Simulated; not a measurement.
# SiSO (model structure): what the settings do to the optical spectrum, part 2 of 2

Aim: to see which settings the spectrum of SiSO (model structure) depends on, and what each costs. The cell was made here by substitution or stacking, whether or not such a phase is known. It was built so: All C replaced by Si in the R3m structure of CSO.

DFT, PBE, plane-wave PAW, default files, scalar-relativistic, independent-particle optical response without local fields.

So far, electronic dielectric constant ε∞, mean over x, y and z (by symmetry where fewer were run): step 3 (spectrum) 10.8.

In doubt: masses and optical values from hybrid runs of this build are listed as unsure, which bears on optical spectra.

## 6. Volume, -4 %

How does the response follow a deformation of the cell?

This step: DFT, PBE, plane-wave PAW, default files, scalar-relativistic, independent-particle optical response without local fields.

File input.yaml:

```yaml
crystal:
  lattice:
    - [2.1737006155, 1.2549866355, 2.3870626788]
    - [-2.1737006155, 1.2549866355, 2.3870626788]
    - [0.0, -2.509973271, 2.3870626788]
  atoms:
    - { symbol: S, position: [0.4999006661, 0.4999006661, 0.4999006661] }
    - { symbol: Si, position: [0.8052251299, 0.8052251299, 0.8052251299] }
    - { symbol: O, position: [1.025074204, 1.025074204, 1.025074204] }
kpoints:
  mp_grid: { grid: [7, 7, 7] }
scf:
  occupations: { method: fixed }
hamiltonian:
  xc: pbe
  pseudopotentials: { kind: paw }
output:
  optics:
    e_range: [0, 20]
    de: 0.05
    sigma: 0.1
    nscf_kmesh: { grid: [9, 9, 9] }
    bands: auto
```

Run with:

```
$ dft run input.yaml --threads 2 --pin off --max-ram 5120MiB --backend cpu --events-out ev --progress --plain --runs-dir out
```

Numbers of over 12 decimals in the logs are rounded to 6 here.

Output:

```text
[...]
Crystal: 3 atoms, lattice volume = 39.071 Å³
Basis set: ecut = 420 eV, 763 PW (Γ)
Bands: 12, of which v1, the nominal top of the filled ones, is band 8 counted from 1 (7 counted from 0)
[...]
k-points: 44 of 343 (time reversal used)
[...]
SCF 1 converged in 10 iterations: F = -2104.604193 eV  dr2 = 5.84e-14
[...]
SCF converged after 10 iterations
Free energy (F): -2104.604193 eV
[...]
Fermi energy:    7.941077 eV
[...]
(head of the table of spectra)
# eps_inf(xx yy zz) = 11.157272 11.157272 8.922413
# eps_inf_bands = all
# eps_inf_summed_bands(xx yy zz) = 11.135389 11.135389 8.905008
# eps_inf_completed(xx yy zz) = 11.157272 11.157272 8.922413
# k_sum = mesh_cells
# eps2_relative_error = 0.0016
# eps_inf_relative_error = 0.0037
# f_sum_n_eff(xx yy zz) = 12.272769 12.272769 12.920012 of n_electrons = 16.000000
# f_sum_n_eff_momentum_only(xx yy zz) = 14.910974 14.910974 15.171044
# n_bands = 40
# n_bands_set_by = photon_energy
# valid_up_to_ev = 38.937204
# evaluated_top_ev = 62.650000
# all_electron_strengths = true
# band_completion = completed
# lanczos_steps = 6
# wanted_up_to_ev = 30.901624
# change_inside_cells = 0.0003 (estimated)
```

Elapsed: 23 s, on 2 threads of Arm Neoverse V1, shared host; peak memory 0.69 GiB; 45 s of CPU time.

This step gave:

```
electronic dielectric constant ε∞, mean over x, y and z (by symmetry where fewer were run)                                                          : 10.41
absorption onset, first axis (α over 10⁴ cm⁻¹, or the direct gap if that lies higher)                                                               : 1.366 eV
main peak of Im epsilon, first axis                                                                                                                 : 4.953 eV
photocurrent from vertical transitions in a film 500 nm thick on a perfect mirror (two passes), AM1.5G, no front reflection, all carriers collected : 33.91 mA/cm²
least direct gap on the mesh                                                                                                                        : 1.366 eV
bands summed                                                                                                                                        : 40
spectra valid up to                                                                                                                                 : 38.94 eV
program's estimate of the k-sum error in Im epsilon                                                                                                 : 0.16 %
electrons in the f-sum                                                                                                                              : 12.27
```

The atoms keep their fractional positions in the strained cell; they aren't relaxed.

The Im ε, E ∥ x or y has structure finer than the step of the table below, so its rows give means over 1 eV, whole bins alone (the curve runs from 0 to 20 eV). Peaks (eV: height): base run 3.2: 10.9, 4.8: 10.5, 5.9: 10.9, 7.3: 8.60; volume, -4 % 3.4: 10.6, 5.0: 10.9, 6.2: 10.8, 7.5: 8.40.

The runs together, line E ∥ x or y. The Im ε, E ∥ x or y by photon energy; means over each step:

| photon energy (eV) | base run | volume, -4 % |
| --- | --- | --- |
| 1 | 0.921 | 0.317 |
| 2 | 7.51 | 6.30 |
| 3 | 9.92 | 9.87 |
| 4 | 7.70 | 8.02 |
| 5 | 8.30 | 8.57 |
| 6 | 9.84 | 9.74 |
| 7 | 7.46 | 7.62 |
| 8 | 5.12 | 6.43 |
| 9 | 3.85 | 4.24 |
| 10 | 3.60 | 3.82 |
| 11 | 2.83 | 2.99 |
| 12 | 2.45 | 2.52 |
| 13 | 1.92 | 1.96 |
| 14 | 1.40 | 1.43 |
| 15 | 1.04 | 1.10 |
| 16 | 0.840 | 0.846 |
| 17 | 0.702 | 0.710 |
| 18 | 0.654 | 0.625 |
| 19 | 0.535 | 0.556 |

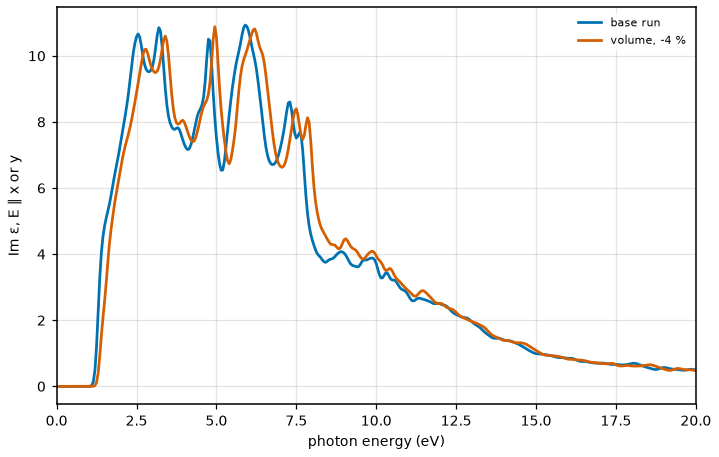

Im ε, E ∥ x or y against photon energy.

ε∞ goes from 10.8 to 10.4, the least direct gap goes from 1.23 to 1.37 eV, the onset goes from 1.23 to 1.37 eV and the main peak, at 5.91 eV before, now lies at 4.95 eV (another peak of like height takes the lead), in 42 % of the base run's time.

## 7. Bands of the ground state alone

Transitions reach only as high as the empty bands summed, and the bands left out also lower the static response.

Changes to input.yaml since step 6:

```diff
@@ -2,5 +2,5 @@
   lattice:
-    - [2.1737006155, 1.2549866355, 2.3870626788]
-    - [-2.1737006155, 1.2549866355, 2.3870626788]
-    - [0.0, -2.509973271, 2.3870626788]
+    - [2.2034810369, 1.2721803698, 2.4197662314]
+    - [-2.2034810369, 1.2721803698, 2.4197662314]
+    - [0.0, -2.5443607396, 2.4197662314]
   atoms:
@@ -13,2 +13,3 @@
   occupations: { method: fixed }
+  n_extra_bands: 15
 hamiltonian:
@@ -22,2 +23,2 @@
     nscf_kmesh: { grid: [9, 9, 9] }
-    bands: auto
+    bands: scf
```

Output:

```text
[...]
Crystal: 3 atoms, lattice volume = 40.699 Å³
Basis set: ecut = 420 eV, 789 PW (Γ)
Bands: 23, of which v1, the nominal top of the filled ones, is band 8 counted from 1 (7 counted from 0)
[...]
k-points: 44 of 343 (time reversal used)
[...]
SCF 1 converged in 9 iterations: F = -2104.632108 eV  dr2 = 8.17e-12
[...]
SCF converged after 9 iterations
Free energy (F): -2104.632108 eV
[...]
Fermi energy:    7.396967 eV
[...]
(head of the table of spectra)
# eps_inf(xx yy zz) = 11.517016 11.517016 9.093535
# eps_inf_bands = summed_by_request
# eps_inf_summed_bands(xx yy zz) = 11.517016 11.517016 9.093535
# k_sum = mesh_cells
# eps2_relative_error = 0.0005
# eps_inf_relative_error = 0.0037
# f_sum_n_eff(xx yy zz) = 10.490277 10.490277 11.248255 of n_electrons = 16.000000
# f_sum_n_eff_momentum_only(xx yy zz) = 13.499890 13.499890 14.036762
# n_bands = 23
# valid_up_to_ev = 21.131493
# evaluated_top_ev = 42.950000
# all_electron_strengths = true
```

Wall time 28 s (2 threads); peak memory 0.58 GiB.

This step gave:

```
electronic dielectric constant ε∞, mean over x, y and z (by symmetry where fewer were run)                                                          : 10.71
absorption onset, first axis (α over 10⁴ cm⁻¹, or the direct gap if that lies higher)                                                               : 1.233 eV
main peak of Im epsilon, first axis                                                                                                                 : 5.911 eV
photocurrent from vertical transitions in a film 500 nm thick on a perfect mirror (two passes), AM1.5G, no front reflection, all carriers collected : 38.11 mA/cm²
least direct gap on the mesh                                                                                                                        : 1.233 eV
bands summed                                                                                                                                        : 23
spectra valid up to                                                                                                                                 : 21.13 eV
program's estimate of the k-sum error in Im epsilon                                                                                                 : 0.05 %
electrons in the f-sum                                                                                                                              : 10.49
```

The Im ε, E ∥ x or y has structure finer than the step of the table below, so its rows give means over 1 eV, whole bins alone (the curve runs from 0 to 20 eV). Peaks (eV: height): base run 3.2: 10.9, 4.8: 10.5, 5.9: 10.9, 7.3: 8.60; bands of the ground state alone 3.2: 10.9, 4.8: 10.5, 5.9: 10.9, 7.3: 8.61.

The runs together, line E ∥ x or y. The Im ε, E ∥ x or y by photon energy; means over each step:

| photon energy (eV) | base run | bands of the ground state alone |
| --- | --- | --- |
| 1 | 0.921 | 0.921 |
| 2 | 7.51 | 7.51 |
| 3 | 9.92 | 9.92 |
| 4 | 7.70 | 7.70 |
| 5 | 8.30 | 8.30 |
| 6 | 9.84 | 9.84 |
| 7 | 7.46 | 7.47 |
| 8 | 5.12 | 5.12 |
| 9 | 3.85 | 3.85 |
| 10 | 3.60 | 3.60 |
| 11 | 2.83 | 2.83 |
| 12 | 2.45 | 2.45 |
| 13 | 1.92 | 1.92 |
| 14 | 1.40 | 1.40 |
| 15 | 1.04 | 1.04 |
| 16 | 0.840 | 0.839 |
| 17 | 0.702 | 0.702 |
| 18 | 0.654 | 0.654 |
| 19 | 0.535 | 0.534 |

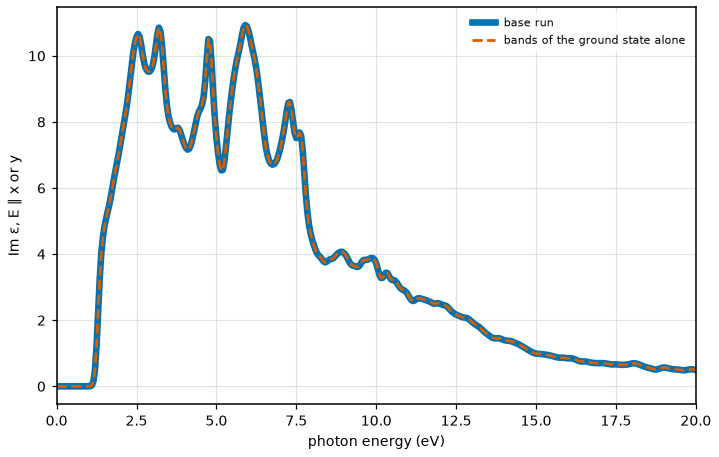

Im ε, E ∥ x or y against photon energy.

ε∞ goes from 10.8 to 10.7, the least direct gap stays at 1.23 eV, the onset stays at 1.23 eV and the main peak stays at 5.91 eV, in 52 % of the base run's time. This run lacks the estimate for the higher bands; the summed bands alone gave 10.8 in the other.

## 8. Cost and result

Times are for 2 threads of Arm Neoverse V1, shared host. Results by setting:

| no. | run | electronic dielectric constant ε∞, mean over x, y and z (by symmetry where fewer were run) | least direct gap on the mesh (eV) | time | memory (GiB) |
| --- | --- | --- | --- | --- | --- |
| 1 | spectrum | 10.78 | 1.233 | 54 s | 0.7 |
| 2 | base functional on a coarse mesh, 7×7×7 (k not converged) | 11.02 | 1.233 | 3.7 s | 0.27 |
| 3 | hybrid HSE06 (k not converged) | 7.392 | 2.236 | 16 min | 0.94 |
| 4 | volume, -4 % | 10.41 | 1.366 | 23 s | 0.69 |
| 5 | bands of the ground state alone | 10.71 | 1.233 | 28 s | 0.58 |

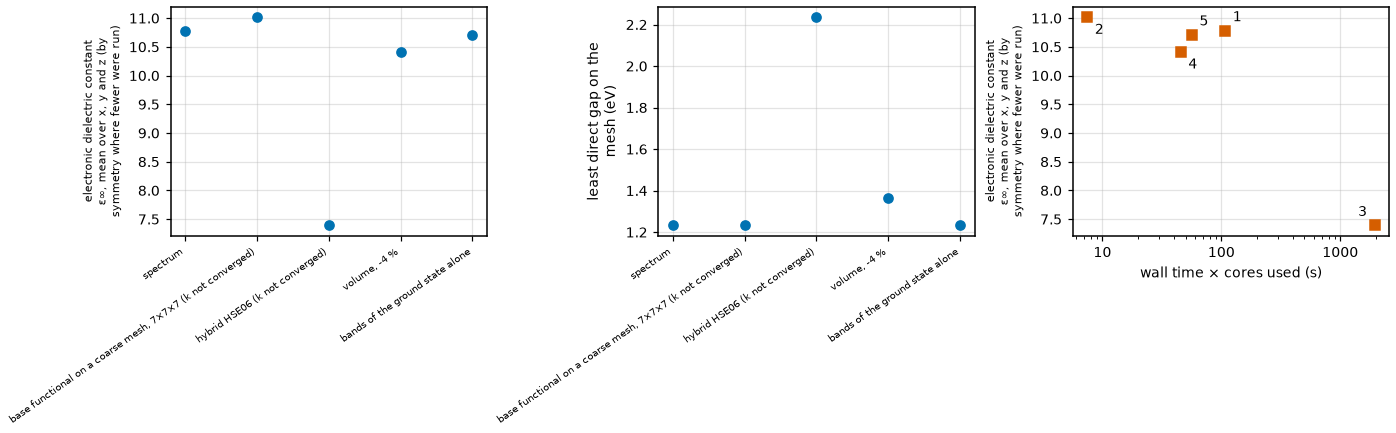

The series as plots; the last panel sets the first result against cost, with the runs numbered as in the table.

## 9. Outcome

| Quantity | Value |
| --- | --- |
| electronic dielectric constant ε∞, mean over x, y and z (by symmetry where fewer were run) (independent particles) | 10.8 |
| absorption onset, first axis (α over 10⁴ cm⁻¹, or the direct gap if that lies higher) | 1.23 eV |
| main peak of Im epsilon, first axis | 5.91 eV |
| photocurrent from vertical transitions in a film 500 nm thick on a perfect mirror (two passes), AM1.5G, no front reflection, all carriers collected | 38.1 mA/cm² |

What this shows: ε∞ moves most in “hybrid HSE06, against base functional on a coarse mesh, 7×7×7” (-33 %) and “volume, -4 %” (-3 %). It changes by under 1 % in “bands of the ground state alone”. Absorption passes 10⁴ cm⁻¹ from the direct gap on, 1.23 eV, in the infrared, so it absorbs across the visible. Across the runs of step 8 the electronic dielectric constant ε∞, mean over x, y and z (by symmetry where fewer were run) runs from 7.39 (hybrid HSE06 (k not converged)) to 11.0 (base functional on a coarse mesh, 7×7×7 (k not converged)), while the wall time spans a factor of 262. Excitons and phonon-assisted transitions are missing, and so are local fields; PBE gaps are as a rule too small, which pulls the onset down and ε∞ up. In the base run ε includes the program's bounded estimate of what the bands above those summed add.

[Logs are printed without paths, hosts, clocks, repeated set-up lines and the standing remarks that a program may print on its own settings, such as how far it seeks lower states.]

[Hosts, paths, dates, database ids (printed as entryN), source tags and the programs' standing remarks are cut or masked in the printed files.]
